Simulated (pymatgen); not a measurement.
# Neutron powder lines of NbSb₂

NbSb₂ is monoclinic, space group C2/m (No. 12). This is a computed pattern, not a measured one: kinematic neutron intensities for neutrons of 1 Å from 1° to 35°, with a B factor of 0.9 Å², nuclear scattering alone. Lines under 0.5 % of the strongest are left out.

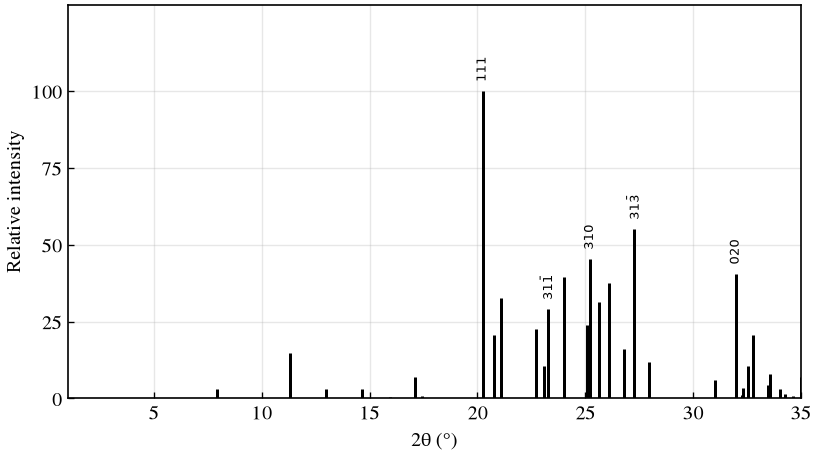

## Read from the plot

1. Where would the line at 21.10° stand with neutrons of 2.4 Å?
2. What d belongs to the highest line, at 2θ = 20.24°?

## Answers

1. The spacing stays at 2.731 Å, so sin θ = 2.4 / (2 × 2.731) = 0.4394 and 2θ = 52.1°.
2. d = λ / (2 sin θ) = 1.0000 / (2 × sin 10.120°) = 2.846 Å; the planes are (111).

Run time: 1.2 s on 1 thread of Arm Neoverse V2, shared host (pymatgen, neutron powder pattern, NbSb2).
